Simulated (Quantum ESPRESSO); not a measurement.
## SiC (Moissanite): phonons under pressure, with a fit

Aim: pressure coefficients and Grüneisen parameters of the optical modes of SiC (Moissanite).

Calculated with Quantum ESPRESSO 7.5; DFT LDA, scalar-relativistic, plane waves, PseudoDojo norm-conserving pseudopotentials.

## Step 1: The relaxed structure

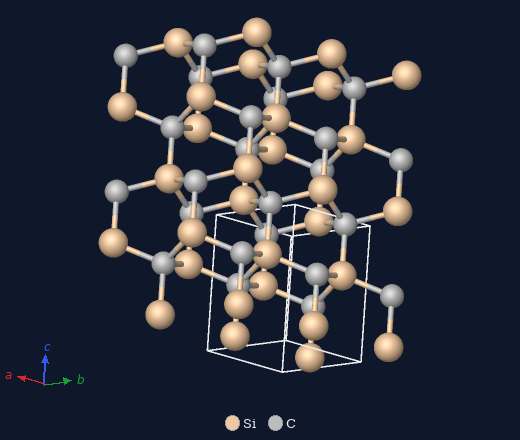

Start, viewed from a free direction; silicon light orange, carbon light grey. 3×2×2 cells are drawn. Some periodic images of atoms are drawn too.

Structure file:

```cif
data_structure
_symmetry_space_group_name_H-M 'P 1'
_symmetry_Int_Tables_number 1
_cell_length_a 3.0540
_cell_length_b 3.0540
_cell_length_c 5.0122
_cell_angle_alpha 90.000
_cell_angle_beta 90.000
_cell_angle_gamma 120.000
_cell_volume 40.49
loop_
_atom_site_label
_atom_site_type_symbol
_atom_site_fract_x
_atom_site_fract_y
_atom_site_fract_z
_atom_site_occupancy
Si1 Si 0.33333 0.66667 0.00460 1
Si2 Si 0.66667 0.33333 0.50460 1
C3 C 0.33333 0.66667 0.38040 1
C4 C 0.66667 0.33333 0.88040 1
```

This is the cell after its relaxation at this level of theory, not the database cell from which that began.

## Step 2: Runs at several pressures

At each target pressure cell and atoms are relaxed, then the response at Γ is solved (no LO-TO term, no sum rule). Modes are followed by their symmetry labels, the optical ones numbered from below. Cutoff 90 Ry, k mesh 9×9×6. The relaxations use a cutoff a fifth higher.

From the response at 20 GPa:

The log of the run:

```text
[banners, grids, parts of the stress and lines that vanish by symmetry left out]
Program PHONON v.7.5
     Reading xml data from directory:

[...]
Exchange-correlation= PW
                           (   1   4   0   0   0   0   0)
[...]
kinetic-energy cut-off    =      90.0000  Ry
     charge density cut-off    =     360.0000  Ry
     convergence threshold     =      1.0E-18
[...]
Exchange-correlation= PW
                           (   1   4   0   0   0   0   0)
[...]
q = (   0.0000000   0.0000000   0.0000000 )
     13 Sym.Ops. (with q -> -q+G )
     G cutoff =  288.9188  (  29107 G-vectors)     FFT grid: ( 36, 36, 60)
     number of k points=    48
[...]
Mode symmetry, C_6v (6mm)  point group:
[...]
Dielectric constant
[...]
End of electric fields calculation
          Dielectric constant in cartesian axis
          (       6.719667250      -0.000000001       0.000000000 )
          (      -0.000000001       6.719667250       0.000000000 )
          (       0.000000000      -0.000000000       7.033780147 )
          Effective charges (d Force / dE) in cartesian axis without acoustic sum rule applied (asr)
           atom    1  Si    Mean Z*:        2.80502
      Ex  (        2.73434        0.00000        0.00000 )
      Ey  (        0.00000        2.73434       -0.00000 )
      Ez  (        0.00000       -0.00000        2.94639 )
           atom    2  Si    Mean Z*:        2.80502
      Ex  (        2.73434        0.00000       -0.00000 )
      Ey  (        0.00000        2.73434        0.00000 )
      Ez  (        0.00000        0.00000        2.94639 )
           atom    3  C     Mean Z*:       -2.81258
      Ex  (       -2.74574        0.00000        0.00000 )
      Ey  (        0.00000       -2.74574       -0.00000 )
      Ez  (        0.00000        0.00000       -2.94625 )
           atom    4  C     Mean Z*:       -2.81258
      Ex  (       -2.74574        0.00000        0.00000 )
      Ey  (        0.00000       -2.74574       -0.00000 )
      Ez  (       -0.00000        0.00000       -2.94625 )
          Effective charges Sum: Mean:       -0.01511
[...]
Effective charges (d Force / dE) in cartesian axis with asr applied:
           atom    1  Si    Mean Z*:        2.80880
[...]
atom    2  Si    Mean Z*:        2.80880
[...]
atom    3  C     Mean Z*:       -2.80880
[...]
atom    4  C     Mean Z*:       -2.80880
[...]
Representation #   1 mode #   1
[...]
End of self-consistent calculation
     Convergence has been achieved
     Representation #   2 mode #   2
[...]
Convergence has been achieved
     Representation #   7 modes #   9  10
[...]
End of self-consistent calculation
     Convergence has been achieved
     Representation #   8 modes #  11  12
[...]
End of self-consistent calculation
     Convergence has been achieved
[...]
Dielectric constant in cartesian axis
          (       6.719667250      -0.000000001       0.000000000 )
          (      -0.000000001       6.719667250       0.000000000 )
          (       0.000000000      -0.000000000       7.033780147 )
          Effective charges (d Force / dE) in cartesian axis without acoustic sum rule applied (asr)
           atom    1  Si    Mean Z*:        2.80502
      Ex  (        2.73434        0.00000        0.00000 )
      Ey  (        0.00000        2.73434       -0.00000 )
      Ez  (        0.00000       -0.00000        2.94639 )
           atom    2  Si    Mean Z*:        2.80502
      Ex  (        2.73434        0.00000       -0.00000 )
      Ey  (        0.00000        2.73434        0.00000 )
      Ez  (        0.00000        0.00000        2.94639 )
           atom    3  C     Mean Z*:       -2.81258
      Ex  (       -2.74574        0.00000        0.00000 )
      Ey  (        0.00000       -2.74574       -0.00000 )
      Ez  (        0.00000        0.00000       -2.94625 )
           atom    4  C     Mean Z*:       -2.81258
      Ex  (       -2.74574        0.00000        0.00000 )
      Ey  (        0.00000       -2.74574       -0.00000 )
      Ez  (       -0.00000        0.00000       -2.94625 )
          Effective charges Sum: Mean:       -0.01511
[...]
Effective charges (d Force / dE) in cartesian axis with asr applied:
           atom    1  Si    Mean Z*:        2.80880
[...]
atom    2  Si    Mean Z*:        2.80880
[...]
atom    3  C     Mean Z*:       -2.80880
[...]
atom    4  C     Mean Z*:       -2.80880
[...]
q = (    0.000000000   0.000000000   0.000000000 )
[...]
freq (    1) =      -0.025933 [THz] =      -0.865018 [cm-1]
     freq (    2) =      -0.025933 [THz] =      -0.865018 [cm-1]
     freq (    3) =      -0.025305 [THz] =      -0.844071 [cm-1]
     freq (    4) =       7.645787 [THz] =     255.036007 [cm-1]
     freq (    5) =       7.645787 [THz] =     255.036007 [cm-1]
     freq (    6) =      19.159119 [THz] =     639.079416 [cm-1]
     freq (    7) =      25.196068 [THz] =     840.450352 [cm-1]
     freq (    8) =      25.421071 [THz] =     847.955640 [cm-1]
     freq (    9) =      25.421071 [THz] =     847.955641 [cm-1]
     freq (   10) =      26.162658 [THz] =     872.692336 [cm-1]
     freq (   11) =      26.162658 [THz] =     872.692336 [cm-1]
     freq (   12) =      27.574119 [THz] =     919.773602 [cm-1]
[...]
Mode symmetry, C_6v (6mm)  point group:
     freq (   1-   1) =         -0.9  [cm-1]   --> A_1             I+R
     freq (   2-   3) =         -0.9  [cm-1]   --> E_1             I+R
     freq (   4-   5) =        255.0  [cm-1]   --> E_2             R
     freq (   6-   6) =        639.1  [cm-1]   --> B_1
     freq (   7-   7) =        840.5  [cm-1]   --> A_1             I+R
     freq (   8-   9) =        848.0  [cm-1]   --> E_2             R
     freq (  10-  11) =        872.7  [cm-1]   --> E_1             I+R
     freq (  12-  12) =        919.8  [cm-1]   --> B_1

   JOB DONE.
```

The run near 16.0 GPa is held back.

```
pressure (GPa)  volume (Å³/atom)  E2(1) (cm⁻¹)  B1(1) (cm⁻¹)  E2(2) (cm⁻¹)  A1 (cm⁻¹)  E1 (cm⁻¹)  B1(2) (cm⁻¹)
         -4.00            10.306        259.50        588.81        750.14     755.72     785.39        826.00
          0.00            10.121        258.98        599.03        768.35     771.53     801.56        843.21
          4.00             9.952        258.36        608.34        785.71     786.52     817.02        859.69
          8.00             9.795        257.63        616.89        802.23     800.83     831.77        875.51
         12.00             9.649        256.84        624.81        818.08     814.55     845.93        890.78
         16.00             9.512             ?             ?             ?          ?          ?             ?
         20.00             9.384        255.04        639.08        847.96     840.45     872.69        919.77
```

## Step 3: The fit

With u = ln(V/V₀), counted from the first relaxed cell, a cubic through P(u) has the slope −B at u = 0, which gives B = 229 GPa. Polynomials ln ω = ln ω₀ − γ u + c u² + d u³ through the other rows give γ, and the pressure coefficient is dω/dP = γ ω₀ / B. The held-back run has u = -0.0621.

```
 mode  ω₀ (cm⁻¹)       γ      c     d  dω/dP (cm⁻¹/GPa)  secant from -4 to 4 GPa  predicted at 16.0 GPa
E2(1)      259.0  -0.127  -0.94   0.9             -0.14                    -0.14                  256.0
B1(1)      599.0   0.931  -1.13  -1.8              2.43                     2.44                  632.2
E2(2)      768.4   1.324  -0.25   0.1              4.44                     4.45                  833.3
   A1      771.5   1.142  -0.17  -0.5              3.84                     3.85                  827.7
   E1      801.6   1.129  -0.02   0.5              3.95                     3.95                  859.6
B1(2)      843.2   1.143   0.12   0.4              4.21                     4.21                  905.5
```

## Step 4: The run that was held back

The log of the run:

```text
[banners, grids, parts of the stress and lines that vanish by symmetry left out]
[banner, memory and clock lines left out]
Program PHONON v.7.5

[...]
Exchange-correlation= PW
                           (   1   4   0   0   0   0   0)
[...]
kinetic-energy cut-off    =      90.0000  Ry
     charge density cut-off    =     360.0000  Ry
     convergence threshold     =      1.0E-18
[...]
Exchange-correlation= PW
                           (   1   4   0   0   0   0   0)
[...]
q = (   0.0000000   0.0000000   0.0000000 )
     13 Sym.Ops. (with q -> -q+G )
     G cutoff =  291.5125  (  29565 G-vectors)     FFT grid: ( 36, 36, 60)
     number of k points=    48
[...]
Mode symmetry, C_6v (6mm)  point group:
[...]
Dielectric constant
[...]
End of electric fields calculation
          Dielectric constant in cartesian axis
          (       6.747014394       0.000000000       0.000000000 )
          (       0.000000000       6.747014391      -0.000000000 )
          (       0.000000000      -0.000000000       7.058702309 )
          Effective charges (d Force / dE) in cartesian axis without acoustic sum rule applied (asr)
           atom    1  Si    Mean Z*:        2.79518
      Ex  (        2.72520       -0.00000        0.00000 )
      Ey  (        0.00000        2.72520       -0.00000 )
      Ez  (        0.00000       -0.00000        2.93513 )
           atom    2  Si    Mean Z*:        2.79518
      Ex  (        2.72520       -0.00000        0.00000 )
      Ey  (       -0.00000        2.72520        0.00000 )
      Ez  (        0.00000        0.00000        2.93513 )
[...]
atom    4  C     Mean Z*:       -2.80279
      Ex  (       -2.73670       -0.00000        0.00000 )
      Ey  (       -0.00000       -2.73670        0.00000 )
      Ez  (       -0.00000        0.00000       -2.93499 )
          Effective charges Sum: Mean:       -0.01523
[...]
Effective charges (d Force / dE) in cartesian axis with asr applied:
           atom    1  Si    Mean Z*:        2.79899
[...]
atom    2  Si    Mean Z*:        2.79899
[...]
atom    3  C     Mean Z*:       -2.79899
[...]
atom    4  C     Mean Z*:       -2.79899
[...]
q = (    0.000000000   0.000000000   0.000000000 )
[...]
freq (    1) =      -0.028865 [THz] =      -0.962846 [cm-1]
     freq (    2) =      -0.028865 [THz] =      -0.962846 [cm-1]
     freq (    3) =      -0.028342 [THz] =      -0.945403 [cm-1]
     freq (    4) =       7.673815 [THz] =     255.970912 [cm-1]
     freq (    5) =       7.673815 [THz] =     255.970912 [cm-1]
     freq (    6) =      18.952148 [THz] =     632.175612 [cm-1]
     freq (    7) =      24.814560 [THz] =     827.724631 [cm-1]
     freq (    8) =      24.981818 [THz] =     833.303759 [cm-1]
     freq (    9) =      24.981818 [THz] =     833.303760 [cm-1]
     freq (   10) =      25.768941 [THz] =     859.559358 [cm-1]
     freq (   11) =      25.768941 [THz] =     859.559358 [cm-1]
     freq (   12) =      27.146099 [THz] =     905.496397 [cm-1]
[...]
Mode symmetry, C_6v (6mm)  point group:
     freq (   1-   1) =         -1.0  [cm-1]   --> A_1             I+R
     freq (   2-   3) =         -1.0  [cm-1]   --> E_1             I+R
     freq (   4-   5) =        256.0  [cm-1]   --> E_2             R
     freq (   6-   6) =        632.2  [cm-1]   --> B_1
     freq (   7-   7) =        827.7  [cm-1]   --> A_1             I+R
     freq (   8-   9) =        833.3  [cm-1]   --> E_2             R
     freq (  10-  11) =        859.6  [cm-1]   --> E_1             I+R
     freq (  12-  12) =        905.5  [cm-1]   --> B_1
```

It gives 255.97 (E2(1)), 632.18 (B1(1)), 833.30 (E2(2)), 827.72 (A1), 859.56 (E1) and 905.50 (B1(2)) cm⁻¹; the largest miss is 0.01 cm⁻¹.

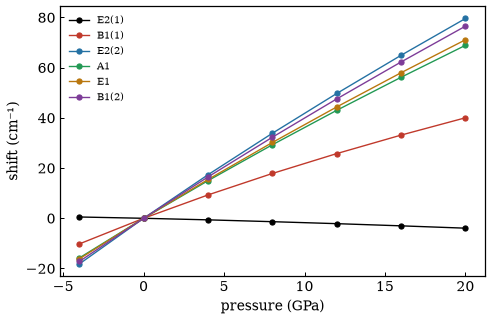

Shifts of the modes against pressure.

## Step 5: Summary of results

| Property | Result |
| --- | --- |
| pressure coefficient of E2(1) | -0.14 cm⁻¹/GPa |
| pressure coefficient of B1(1) | 2.43 cm⁻¹/GPa |
| pressure coefficient of E2(2) | 4.44 cm⁻¹/GPa |
| pressure coefficient of A1 | 3.84 cm⁻¹/GPa |
| pressure coefficient of E1 | 3.95 cm⁻¹/GPa |
| pressure coefficient of B1(2) | 4.21 cm⁻¹/GPa |
| bulk modulus | 229 GPa |

**Reading.** Of the modes listed, the E2(2) mode of SiC (Moissanite) shifts most, by 4.4 cm⁻¹ a GPa at zero pressure. At the highest pressure E2(1) lies lower than at rest. These are harmonic values at zero temperature for the structure held in this symmetry; a run at Γ can't show instabilities elsewhere in the zone, and a change of phase was not looked for.

Measured cost of this study's runs, whether or not they are used above (LDA, SiC, 4 atoms, k-mesh 9×9×6, cutoff 90 Ry), all on 8 MPI ranks of Arm Neoverse V1, shared host:

| program | run | runs | wall time |
| --- | --- | --- | --- |
| Quantum ESPRESSO's pw.x | SCF | 7 | 6.8 to 8.7 s each |
| Quantum ESPRESSO's ph.x | phonons by linear response | 7 | 2.3 min each |

Each time is that of one step. Some steps read the files of earlier runs, which need not all be listed here.

[Host names and launcher messages were left out of these logs when they were recorded.]

[Logs are printed without paths, hosts, clocks, repeated set-up lines and the standing remarks that a program may print on its own settings, such as how far it seeks lower states.]

[Hosts, paths, dates, database ids (printed as entryN), source tags and the programs' standing remarks are cut or masked in the printed files.]
